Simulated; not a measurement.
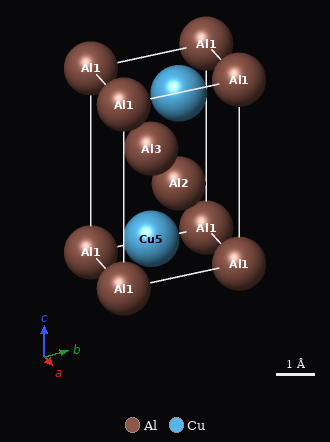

Figure 1. The structure as given in the input (spheres-only view of the cell of the calculation, seen slightly off an axis; atoms are numbered from 1 in the order of the input). An atom can appear more than once, as a periodic image.

Single-point calculation, with input and output: Al3Cu2

System: Al3Cu2 (5 atoms in the cell).
Method: DFT r2SCAN, scalar-relativistic, plane waves, PAW, no spin polarisation.

The structure derives from a Materials Project entry. Figures and captions count atoms from 1; the log counts them from 0 in places.

The input
```yaml
crystal:
  lattice:
    - [4.1018117762, 0.0, 0.0]
    - [-2.0509058881, 3.5522731997, 0.0]
    - [0.0, 0.0, 4.9898614005]
  atoms:
    - { symbol: Al, position: [0.0, 0.0, 0.0] }
    - { symbol: Al, position: [0.3333333333, 0.6666666667, 0.3501725358] }
    - { symbol: Al, position: [0.6666666667, 0.3333333333, 0.6498274642] }
    - { symbol: Cu, position: [0.3333333333, 0.6666666667, 0.8401683133] }
    - { symbol: Cu, position: [0.6666666667, 0.3333333333, 0.1598316867] }
basis:
  ecutwfc: 500
kpoints:
  mp_grid: { grid: [12, 12, 8] }
hamiltonian:
  xc: r2scan
scf:
  occupations: { method: gaussian, width: 0.15 }
output:
  forces: true
  stress: true
  eigenvalues: true
```

Hardware: 2 threads of Oxide Virtual Turin-like (Zen 5), 32 GiB of memory available, shared host.

Run as:
```bash
dft run input.yaml --threads 2 --pin off --max-ram 5120MiB --backend cpu --events-out ev --progress --plain --runs-dir out
```

What the program printed
```
Engine: dft, x86_64-unknown-linux-gnu
Pseudopotentials: kind: paw
Pseudopotential: Al, paw, valence charge 3, recommended cutoff 500 eV (meta_gga), Al.paw
Pseudopotential: Cu, paw, valence charge 19, recommended cutoff 500 eV (meta_gga), Cu.paw
Functional definition: r2SCAN
  parameter k0 = 0.174
  parameter k1 = 0.065
  parameter a1 = 4.9479
  exchange = r2scan_x(k0 = k0, k1 = k1, a1 = a1)
  correlation = r2scan_c
Crystal: 5 atoms, lattice volume = 72.706 Å³
Basis set: ecut = 500 eV, 1861 PW (Γ), exchange–correlation on 120×120×160 points (64 copies of the dense FFT grid, shifted against one another)
Bands: 29, of which v1, the nominal top of the filled ones, is band 24 counted from 1 (23 counted from 0)
Symmetry: 12 space group operations
Space group: P-3m1 (ITA 164), of the structure as read, at distance tolerance 4.2e-5 Å
k-points: 131 of 1152
Non-local potential: Al, projectors of the file, l = 0: 2, l = 1: 2, l = 2: 1
Non-local potential: Cu, projectors of the file, l = 0: 3, l = 1: 2, l = 2: 3, l = 3: 1
PAW form: soft (Blöchl's): semilocal exchange-correlation on the pseudo side does not see the compensation charge
PAW frozen core: Al, regenerated for the run's functional (the file was generated under x = pbe(κ = 0.804, μ = 0.2195149727645171), c = pbe(β = 0.06672455060314922))
PAW frozen core: Cu, regenerated for the run's functional (the file was generated under x = pbe(κ = 0.804, μ = 0.2195149727645171), c = pbe(β = 0.06672455060314922))
PAW one-centre angular grid: Al, 302 points (default); XC on 160 Gauss nodes
PAW one-centre angular grid: Cu, 590 points (default); XC on 160 Gauss nodes
Initial density: superposition of atomic densities (neutral atoms: chi_scale 0, normalization atom), corrected by the library's trained network
Initial wavefunctions: pseudopotential atomic-orbital guess
Functional: x = r2scan, c = r2scan; τ floored in thin density (d = 2e-4 eV/Å³)
SCF iter   1: F=—  HF=-14884.688471 eV  |F-HF|=—  |Δ(HF+E_count)|=         —  Δρ=2.45e-2  dr2=2.93e-1  dr2_τ=1.80e-2  ethr=1.77e-3  ⟨swp⟩=6.1  Hψ=16986  notcnv=0
preconditioner: auto → Kerker (q_TF=auto, 2.537 Å⁻¹)  [metal: Δε(μ)=0.009 eV  Ē_g=8.214 eV  σ=0.150 eV  W_gap=0.04  n_scr=22 (ndim 8)  ℏωp=24.2 eV  f_vac=0.001  D(μ)=1.15/eV (n_scr^D=2)]
SCF iter   2: F=—  HF=-14884.721053 eV  |F-HF|=—  |Δ(HF+E_count)|=   3.26e-2  Δρ=1.67e-2  dr2=1.04e-1  dr2_τ=1.71e-3  ethr=6.24e-4  ⟨swp⟩=2.0  Hψ=7218  notcnv=0  defer=124
SCF iter   3: F=—  HF=-14884.683636 eV  |F-HF|=—  |Δ(HF+E_count)|=   3.74e-2  Δρ=4.81e-3  dr2=1.78e-2  dr2_τ=5.92e-5  ethr=2.21e-4  ⟨swp⟩=2.1  Hψ=6145  notcnv=0  defer=124
SCF iter   4: F=—  HF=-14884.679133 eV  |F-HF|=—  |Δ(HF+E_count)|=   4.50e-3  Δρ=1.16e-3  dr2=8.65e-4  dr2_τ=1.09e-5  ethr=3.78e-5  ⟨swp⟩=1.1  Hψ=4877  notcnv=0  defer=123
SCF iter   5: F=—  HF=-14884.679257 eV  |F-HF|=—  |Δ(HF+E_count)|=   1.24e-4  Δρ=5.64e-4  dr2=2.56e-4  dr2_τ=1.43e-6  ethr=1.84e-6  ⟨swp⟩=2.0  Hψ=5220  notcnv=0  defer=123
SCF iter   6: F=—  HF=-14884.679194 eV  |F-HF|=—  |Δ(HF+E_count)|=   6.27e-5  Δρ=2.20e-4  dr2=3.09e-5  dr2_τ=1.35e-7  ethr=5.45e-7  ⟨swp⟩=2.5  Hψ=5706  notcnv=0  defer=123
SCF iter   7: F=—  HF=-14884.679195 eV  |F-HF|=—  |Δ(HF+E_count)|=   1.30e-6  Δρ=6.95e-5  dr2=2.24e-6  dr2_τ=7.16e-9  ethr=6.57e-8  ⟨swp⟩=2.4  Hψ=5516  notcnv=0  defer=123
SCF iter   8: F=—  HF=-14884.679195 eV  |F-HF|=—  |Δ(HF+E_count)|=   4.15e-9  Δρ=1.11e-5  dr2=1.52e-7  dr2_τ=7.00e-10  ethr=4.77e-9  ⟨swp⟩=2.5  Hψ=5630  notcnv=0  defer=123
SCF iter   9: F=-14884.679195 eV  HF=-14884.679195 eV  |F-HF|=3.03e-9  |Δ(HF+E_count)|=   1.91e-9  Δρ=2.91e-6  dr2=1.21e-8  dr2_τ=5.20e-11  ethr=2.13e-10  ⟨swp⟩=7.9  Hψ=15485  notcnv=0
SCF 1 converged in 9 iterations: F = -14884.679195 eV  dr2 = 1.21e-8
  greatest PAW one-centre occupation: 1.000 electrons in one spin orbital (limit 2), on the Cu atom at site 4 (counted from 0), in its partial waves of l = 0
SCF converged after 9 iterations
Free energy (F): -14884.679195 eV
Harris-Foulkes:  -14884.679195 eV  (|F-HF|=3.03e-9)
Internal energy: -14884.666764 eV  (E = F + TS)
E sigma→0 (E₀):  -14884.672980 eV
Entropy (-TS):   -0.012431 eV (-2.486 meV/atom)
Fermi energy:    11.270028 eV
--- Per-component energies (eV) ---
  E_band       = -985.276962
  E_kinetic    = 670.938504
  E_local      = -11643.708160  (includes V_loc(G=0)·N_el)
  E_nonlocal   = 806.524334
  E_hartree    = 5239.880978
  E_xc         = -280.833298
  E_vxc        = -348.461963  (∫ρ·V_xc dr)
  E_paw        = -4765.104747  (= ΣΔE_a)
  E_vpaw       = -973.076891  (= ΣTr[D̂ρ^β])
  E_aug_tail   = 0.000287  (compensation charges beyond the density's cutoff)
  E_vtau       = 22.738325  (kinetic-family band-sum trace: ∫τ·v_τ [+ j·A + Jᵃ·Aᵃ] dr)
  E_ewald      = -4911.582124
  E_core_change = -0.782540  (= ΣΔE_core)
  E_smearing   = -0.012431  (= −TS)
  E_closure    = -0.000000  (closes the sum)
  Σ components = -14884.679195   (vs F -14884.679195, Δ=0.00e0)
--- Forces (eV/Å), atoms counted from 1 ---
  atom   1  Al    -0.00000000     0.00000000     0.00000000
  atom   2  Al     0.00000000     0.00000000    -0.00194056
  atom   3  Al     0.00000000    -0.00000000     0.00194056
  atom   4  Cu     0.00000000     0.00000000     0.00198029
  atom   5  Cu     0.00000000    -0.00000000    -0.00198029
  max |Σ_I F_I| component: 1.16e-17 eV/Å
--- Stress (GPa, compression-positive) ---
        0.011378      -0.000000      -0.000000
        0.000000       0.011378      -0.000000
       -0.000000      -0.000000      -0.004630
  P = ⅓ Tr σ = 0.0060 GPa (0.060 kbar)
--- Band table (eV; the first three rows and the last of 131) ---
  k-point 0: bands = ["-106.9645", "-106.9631", "-62.7740", "-62.7680", "-62.7640", "-62.7640", "-62.7572", "-62.7572", "-0.6018", "4.5484", "5.1151", "5.7331", "5.7331", "6.1006", "6.1006", "6.6293", "6.6293", "7.0030", "7.0030", "7.4880", "7.5014", "11.0097", "11.0097", "12.6406", "12.6406", "14.1088", "14.6161", "16.9471", "16.9471"]
  k-point 1: bands = ["-106.9645", "-106.9631", "-62.7740", "-62.7680", "-62.7640", "-62.7640", "-62.7572", "-62.7572", "-0.5081", "3.9218", "5.3707", "5.7190", "5.7190", "6.0918", "6.0918", "6.6516", "6.6516", "6.9975", "7.0037", "7.0037", "8.5454", "11.1162", "11.1162", "12.6929", "12.6929", "14.1348", "14.6655", "16.0009", "16.0009"]
  k-point 2: bands = ["-106.9645", "-106.9631", "-62.7740", "-62.7680", "-62.7640", "-62.7640", "-62.7572", "-62.7572", "-0.2339", "2.9478", "5.5575", "5.6878", "5.6878", "6.0689", "6.0689", "6.7115", "6.7115", "6.8195", "6.9983", "6.9983", "10.0447", "11.4291", "11.4291", "12.8304", "12.8304", "14.2042", "14.7996", "14.8815", "14.8815"]
  k-point 130: bands = ["-106.9638", "-106.9638", "-62.7725", "-62.7725", "-62.7650", "-62.7592", "-62.7592", "-62.7563", "4.1479", "4.2448", "4.2448", "4.6738", "4.6738", "5.5530", "6.3352", "6.3352", "6.3427", "6.7230", "6.9895", "6.9895", "7.2906", "7.3347", "7.3347", "8.7532", "16.2763", "16.6343", "16.6343", "17.5950", "17.5950"]
```

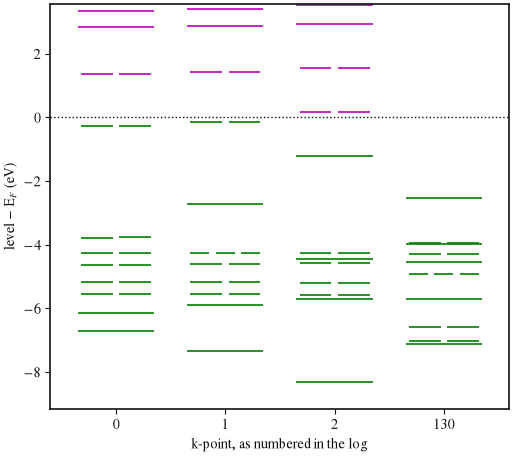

Figure 2. Kohn–Sham levels near the Fermi level (dotted) at the few k-points that the log prints; levels within 0.02 eV of each other stand side by side. The system is metallic on the full mesh.

Summary

| quantity | value |
| --- | --- |
| outcome | converged |
| space group (tolerance 0.01 Å) | P-3m1 (164) |
| electrons treated | 47 |
| free energy | −14884.6792 eV |
| Fermi energy | 11.270 eV |
| gap on the k-point mesh | none (metallic) |
| pressure | 0.01 GPa |
| largest force (length of the vector) | 0.002 eV/Å |
| wall time | 13 s (CPU time 26 s) |
| peak memory | 0.73 GiB |
